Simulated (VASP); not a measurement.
Run report: Al₈N₇ (charge +3), single-point calculation (part 1 of 2)

The run: single-point calculation of Al₈N₇ (defect cell, 15 atoms in the cell, total charge +3). Method and program: Kohn-Sham DFT of a periodic cell, PBE, VASP PAW PBE potentials, recommended, no spin polarisation (VASP 6.6.1).

The structure derives from a Materials Project entry. It belongs to a series of runs on one base structure; here: N vacancy; atom 9 moved -0.125 of the way to it and -0.500 A across, host rigid.

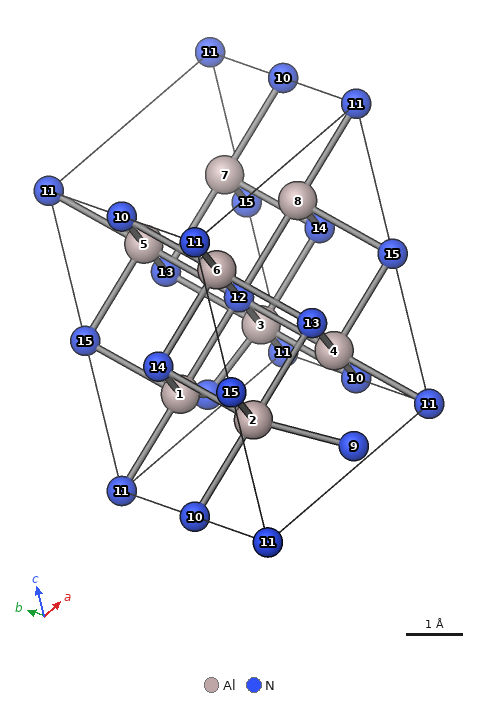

*The structure as given in the input (ball-and-stick view of the cell of the calculation, seen slightly off an axis; atoms are numbered from 1 in the order of the input).*

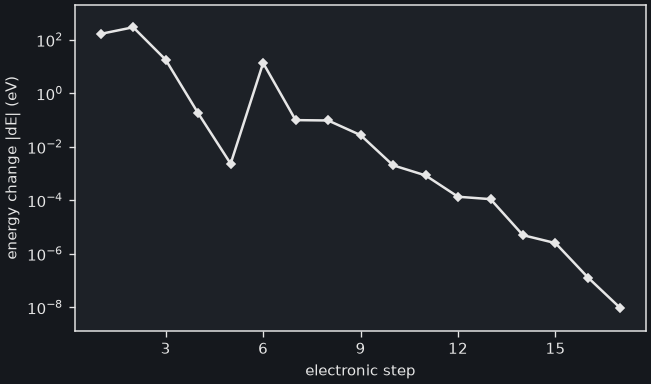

*Convergence of the self-consistent field: energy change |dE| against the electronic step.*

It takes 17 electronic steps. The density is held fixed in the first few steps, and dE rises again when its update begins.

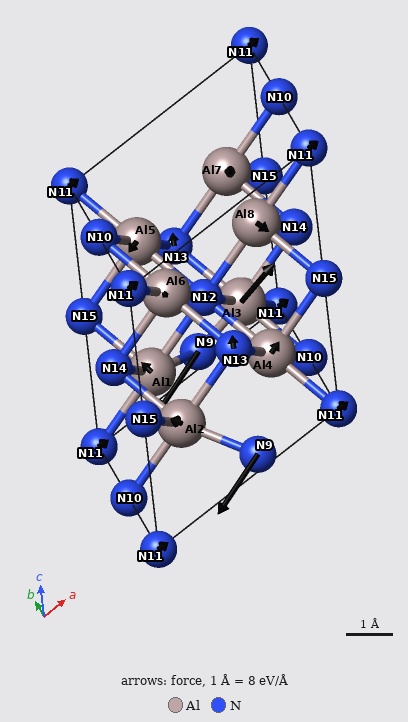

*Forces on the atoms as black arrows (ball-and-stick view of the cell of the calculation, seen at an oblique angle; atoms are numbered from 1 in the order of the input); the smallest are left out.*

The largest act on N9 (12.83 eV/Å); Al3 (9.58 eV/Å). The geometry is not a stationary point of this energy.

The input and output of the run follow.

### INCAR
```
ALGO = Normal
EDIFF = 1E-7
ENCUT = 520
GGA = PE
ISIF = 2
ISMEAR = 0
LASPH = T
LCHARG = F
LREAL = Auto
LWAVE = F
NBANDS = 42
NELECT = 56.0
NELM = 80
PREC = Accurate
SIGMA = 0.05
```

### KPOINTS
```
k-points
0
Gamma
  4 4 4
```

### POSCAR
```
Al8N7
1.0
    0.0000000000      4.0705261175     -4.0705261175
    4.0705261175      4.0705261175      0.0000000000
    4.0705261175      0.0000000000     -4.0705261175
Al N
8 7
Direct
    0.2500000000      0.7500000000      0.2500000000
    0.2500000000      0.2500000000      0.2500000000
    0.7500000000      0.7500000000      0.2500000000
    0.7500000000      0.2500000000      0.2500000000
    0.2500000000      0.7500000000      0.7500000000
    0.2500000000      0.2500000000      0.7500000000
    0.7500000000      0.7500000000      0.7500000000
    0.7500000000      0.2500000000      0.7500000000
    0.5614171222      0.0010828778      0.0614171222
    1.0000000000      0.5000000000      0.0000000000
    1.0000000000      0.0000000000      0.0000000000
    0.5000000000      0.5000000000      0.5000000000
    0.5000000000      0.0000000000      0.5000000000
    1.0000000000      0.5000000000      0.5000000000
    1.0000000000      0.0000000000      0.5000000000
```

Launch command:
```bash
cat potpaw_PBE.64/Al/POTCAR potpaw_PBE.64/N/POTCAR > POTCAR
mpirun -np 1 vasp_std > vasp.out
```

### OSZICAR
```
N       E                     dE             d eps       ncg     rms          rms(c)
DAV:   1     0.163026658354E+03    0.16303E+03   -0.25988E+04  2016   0.122E+03
DAV:   2    -0.125469769928E+03   -0.28850E+03   -0.27653E+03  2554   0.236E+02
DAV:   3    -0.143089620159E+03   -0.17620E+02   -0.17510E+02  2512   0.625E+01
DAV:   4    -0.143265874007E+03   -0.17625E+00   -0.17600E+00  2552   0.679E+00
DAV:   5    -0.143268162555E+03   -0.22885E-02   -0.22878E-02  2506   0.766E-01    0.206E+01
DAV:   6    -0.129891179417E+03    0.13377E+02   -0.58034E+01  2300   0.280E+01    0.767E+00
DAV:   7    -0.129988553358E+03   -0.97374E-01   -0.38715E+00  2332   0.882E+00    0.498E+00
DAV:   8    -0.129894096092E+03    0.94457E-01   -0.64135E-01  2524   0.405E+00    0.336E+00
DAV:   9    -0.129867312187E+03    0.26784E-01   -0.22264E-01  2430   0.230E+00    0.505E-01
DAV:  10    -0.129865317769E+03    0.19944E-02   -0.33320E-02  2384   0.907E-01    0.414E-01
DAV:  11    -0.129864483616E+03    0.83415E-03   -0.57907E-03  2414   0.362E-01    0.265E-01
DAV:  12    -0.129864616695E+03   -0.13308E-03   -0.35303E-03  2392   0.226E-01    0.947E-02
DAV:  13    -0.129864508387E+03    0.10831E-03   -0.36881E-04  2280   0.875E-02    0.492E-02
DAV:  14    -0.129864503524E+03    0.48630E-05   -0.13756E-04  2404   0.535E-02    0.235E-02
DAV:  15    -0.129864501066E+03    0.24580E-05   -0.28695E-05  2438   0.223E-02    0.583E-03
DAV:  16    -0.129864501193E+03   -0.12729E-06   -0.23051E-06  2276   0.784E-03    0.220E-03
DAV:  17    -0.129864501184E+03    0.90658E-08   -0.40013E-07  2136   0.285E-03
   1 F= -.12986450E+03 E0= -.12985891E+03  d E =-.111784E-01
```

### Parts of OUTCAR
```
EDIFF = 1E-7
   ENCUT = 520
   GGA = PE
   ISIF = 2
   ISMEAR = 0
   LASPH = T
   LREAL = Auto
   NELECT = 56.0
   NELM = 80
   PREC = Accurate

 ion  position               nearest neighbor table
   1  0.250  0.750  0.250-  11 2.04  12 2.04  14 2.04  15 2.04   9 2.36   5 2.88   2 2.88   3 2.88
                             5 2.88   6 2.88   7 2.88   2 2.88   4 2.88   6 2.88   3 2.88   4 2.88
   2  0.250  0.250  0.250-   9 1.87  10 2.04  13 2.04  14 2.04  15 2.04   6 2.88   1 2.88   4 2.88
                             5 2.88   6 2.88   8 2.88   1 2.88   3 2.88   5 2.88   3 2.88   4 2.88
   3  0.750  0.750  0.250-   9 1.58  10 2.04  11 2.04  12 2.04  13 2.04  14 2.04   1 2.88   4 2.88
                             7 2.88   5 2.88   7 2.88   8 2.88   2 2.88   4 2.88   8 2.88   1 2.88
   4  0.750  0.250  0.250-  10 2.04  11 2.04  12 2.04  13 2.04  15 2.04   8 2.88   2 2.88   3 2.88
                             6 2.88   7 2.88   8 2.88   1 2.88   3 2.88   7 2.88   1 2.88   2 2.88
   5  0.250  0.750  0.750-  10 2.04  11 2.04  12 2.04  13 2.04  15 2.04   7 2.88   1 2.88   6 2.88
                             1 2.88   2 2.88   3 2.88   2 2.88   6 2.88   8 2.88   3 2.88   7 2.88
   6  0.250  0.250  0.750-  10 2.04  11 2.04  12 2.04  13 2.04  14 2.04   9 2.56   2 2.88   5 2.88
                             8 2.88   1 2.88   2 2.88   4 2.88   1 2.88   5 2.88   7 2.88   4 2.88
   7  0.750  0.750  0.750-  10 2.04  13 2.04  14 2.04  15 2.04   9 2.36   8 2.88   3 2.88   5 2.88
                             1 2.88   3 2.88   4 2.88   4 2.88   6 2.88   8 2.88   1 2.88   5 2.88
   8  0.750  0.250  0.750-   9 1.87  11 2.04  12 2.04  14 2.04  15 2.04   7 2.88   4 2.88   6 2.88
                             2 2.88   3 2.88   4 2.88   3 2.88   5 2.88   7 2.88   2 2.88   5 2.88
   9  0.561  0.001  0.061-   3 1.58   2 1.87   8 1.87   7 2.36   1 2.36   6 2.56
  10  0.000  0.500  0.000-   2 2.04   3 2.04   4 2.04   5 2.04   6 2.04   7 2.04
  11  0.000  0.000  0.000-   1 2.04   3 2.04   4 2.04   5 2.04   6 2.04   8 2.04
  12  0.500  0.500  0.500-   1 2.04   3 2.04   4 2.04   5 2.04   6 2.04   8 2.04
  13  0.500  0.000  0.500-   2 2.04   3 2.04   4 2.04   5 2.04   6 2.04   7 2.04
  14  0.000  0.500  0.500-   1 2.04   2 2.04   3 2.04   6 2.04   7 2.04   8 2.04
  15  0.000  0.000  0.500-   1 2.04   2 2.04   4 2.04   5 2.04   7 2.04   8 2.04

  LATTYP: Found a face centered cubic cell.
 ALAT       =     8.1410522350

  Lattice vectors:

 A1 = (   0.0000000000,   4.0705261175,  -4.0705261175)
 A2 = (   4.0705261175,   4.0705261175,   0.0000000000)
 A3 = (   4.0705261175,   0.0000000000,  -4.0705261175)

Analysis of symmetry for initial positions (statically):
=====================================================================
 Subroutine PRICEL returns:
 Original cell was already a primitive cell.

 Routine SETGRP: Setting up the symmetry group for a
 face centered cubic supercell.

 Subroutine GETGRP returns: Found  2 space group operations
 (whereof  1 operations were pure point group operations)
 out of a pool of 48 trial point group operations.

The static configuration has the point symmetry C_1 .
 The point group associated with its full space group is C_1h.

Analysis of symmetry for dynamics (positions and initial velocities):
=====================================================================
 Subroutine PRICEL returns:
 Original cell was already a primitive cell.

 Routine SETGRP: Setting up the symmetry group for a
 face centered cubic supercell.

 Subroutine GETGRP returns: Found  2 space group operations
 (whereof  1 operations were pure point group operations)
 out of a pool of 48 trial point group operations.

The dynamic configuration has the point symmetry C_1 .
 The point group associated with its full space group is C_1h.

 Subroutine INISYM returns: Found  2 space group operations
 (whereof  1 operations are pure point group operations),
 and found     1 'primitive' translations

----------------------------------------------------------------------------------------

                                     Primitive cell

  volume of cell :     134.8906

  direct lattice vectors                    reciprocal lattice vectors
     0.000000000  4.070526118 -4.070526118    -0.122834244  0.122834244 -0.122834244
     4.070526118  4.070526118  0.000000000     0.122834244  0.122834244  0.122834244
     4.070526118  0.000000000 -4.070526118     0.122834244 -0.122834244 -0.122834244

  length of vectors
     5.756593241  5.756593241  5.756593241     0.212755152  0.212755152  0.212755152

  position of ions in fractional coordinates (direct lattice)
     0.250000000  0.750000000  0.250000000
     0.250000000  0.250000000  0.250000000
     0.750000000  0.750000000  0.250000000
     0.750000000  0.250000000  0.250000000
     0.250000000  0.750000000  0.750000000
     0.250000000  0.250000000  0.750000000
     0.750000000  0.750000000  0.750000000
     0.750000000  0.250000000  0.750000000
     0.561417122  0.001082878  0.061417122
     0.000000000  0.500000000  0.000000000
     0.000000000  0.000000000  0.000000000
     0.500000000  0.500000000  0.500000000
     0.500000000  0.000000000  0.500000000
     0.000000000  0.500000000  0.500000000
     0.000000000  0.000000000  0.500000000

  ion indices of the primitive-cell ions
   primitive index   ion index
                 1           1
                 2           2
                 3           3
                 4           4
                 5           5
                 6           6
                 7           7
                 8           8
                 9           9
                10          10
                11          11
                12          12
                13          13
                14          14
                15          15

----------------------------------------------------------------------------------------

 KPOINTS: k-points

Automatic generation of k-mesh.
 Grid dimensions read from file:
 generate k-points for:    4    4    4

 Generating k-lattice:

  Cartesian coordinates                     Fractional coordinates (reciprocal lattice)
    -0.030708561  0.030708561 -0.030708561     0.250000000  0.000000000  0.000000000
     0.030708561  0.030708561  0.030708561     0.000000000  0.250000000  0.000000000
     0.030708561 -0.030708561 -0.030708561     0.000000000  0.000000000  0.250000000

  Length of vectors
     0.053188788  0.053188788  0.053188788

  Shift w.r.t. Gamma in fractional coordinates (k-lattice)
     0.000000000  0.000000000  0.000000000

 Subroutine IBZKPT returns following result:
 ===========================================

 Found     24 irreducible k-points:

 Following reciprocal coordinates:
            Coordinates               Weight
  0.000000  0.000000  0.000000      1.000000
  0.250000  0.000000  0.000000      4.000000
  0.000000  0.250000  0.000000      2.000000
  0.250000  0.250000  0.250000      2.000000
  0.500000  0.000000  0.000000      2.000000
  0.000000  0.500000  0.000000      1.000000
  0.500000  0.500000  0.500000      1.000000
  0.250000  0.250000  0.000000      4.000000
  0.250000  0.000000  0.250000      2.000000
  0.500000  0.250000  0.000000      4.000000
  0.000000  0.500000  0.250000      4.000000
  0.250000  0.000000  0.500000      4.000000
  0.250000  0.250000 -0.250000      4.000000
  0.500000  0.250000  0.500000      2.000000
  0.500000  0.500000  0.250000      4.000000
 -0.250000  0.250000 -0.250000      2.000000
 -0.250000  0.250000  0.000000      4.000000
  0.250000  0.000000 -0.250000      2.000000
  0.250000  0.250000  0.500000      4.000000
 -0.250000  0.500000 -0.250000      2.000000
  0.500000  0.500000  0.000000      2.000000
  0.500000  0.000000  0.500000      1.000000
 -0.250000  0.500000  0.250000      2.000000
  0.250000 -0.250000  0.500000      4.000000
   k-points           NKPTS =     24   k-points in BZ     NKDIM =     24   number of bands    NBANDS=     42
   number of dos      NEDOS =    301   number of ions     NIONS =     15
   total plane-waves  NPLWV = 110592
   dimension x,y,z NGX =    48 NGY =   48 NGZ =   48
   dimension x,y,z NGXF=    96 NGYF=   96 NGZF=   96
   ions per type =               8   7
   NGX,Y,Z   is equivalent  to a cutoff of  13.86, 13.86, 13.86 a.u.
   NGXF,Y,Z  is equivalent  to a cutoff of  27.72, 27.72, 27.72 a.u.
 SYSTEM =  unknown system
   PREC   = accura    normal or accurate (medium, high low for compatibility)
   ISTART =      0    job   : 0-new  1-cont  2-samecut
   ICHARG =      2    charge: 1-file 2-atom 10-const
   ISPIN  =      1    spin polarized calculation?
   LNONCOLLINEAR =      F non collinear calculations
   LSORBIT =      F    spin-orbit coupling
   LASPH  =      T    aspherical Exc in radial PAW
   ENCUT  =  520.0 eV  38.22 Ry    6.18 a.u.  10.70 10.70 10.70*2*pi/ulx,y,z
   NELM   =     80;   NELMIN=  2; NELMDL= -5     # of ELM steps
   EDIFF  = 0.1E-06   stopping-criterion for ELM
   LREAL  =      T    real-space projection
   EDIFFG = 0.1E-05   stopping-criterion for IOM
   NSW    =      0    number of steps for IOM
   IBRION =     -1    ionic relax: 0-MD 1-quasi-New 2-CG
   NFREE  =      0    steps in history (QN), initial steepest desc. (CG)
   ISIF   =      2    stress and relaxation
   ISYM   =      2    0-nonsym 1-usesym 2-fastsym
   POTIM  = 0.5000    time-step for ionic-motion
   TEBEG  =    0.0;   TEEND  =   0.0 temperature during run
   PSTRESS=    0.0 pullay stress
   NELECT =      56.0000    total number of electrons
   NUPDOWN=      -1.0000    fix difference up-down
   EMIN   =  10.00;   EMAX   =-10.00  energy-range for DOS
   EFERMI =   0.00;   METHOD = LEGACY
   ISMEAR =     0;   SIGMA  =   0.05  broadening in eV -4-tet -1-fermi 0-gaus
   EFERMI_NEDOS =   21; number of points for ismear=-14 and -15
   IALGO  =     38    algorithm
   IMIX   =      4    mixing-type and parameters
     AMIX     =   0.40;   BMIX     =  1.00
     AMIX_MAG =   1.60;   BMIX_MAG =  1.00
  volume/ion in A,a.u.               =       8.99        60.69
  Fermi-wavevector in a.u.,A,eV,Ry     =   1.221266  2.307858 20.292965  1.491491
  Thomas-Fermi vector in A             =   2.356454
   LORBIT       =      0    0 simple, 1 ext, 2 COOP (PROOUT), +10 PAW based schemes
   GGA     = PE    functional components
   LHFCALC =     F    Hartree Fock is set to
   AEXX    =    0.0000 exact exchange contribution
   IVDW    =     0    specifies the selected vdW correction
   LEPSILON=     F    determine dielectric tensor
   LRPA    =     F    only Hartree local field effects (RPA)
 non-spin polarized calculation
 Gauss-broadening in eV      SIGMA  =   0.05
  energy-cutoff  :      520.00
  volume of cell :      134.89
 maximum number of plane-waves:      3695
```

Time and hardware: the PBE single point behind this (15 atoms in its input) took 4.7 min (wall time) on one MPI rank of Intel Xeon Platinum 8559C (Emerald Rapids). The machine was shared, so the time is rough.
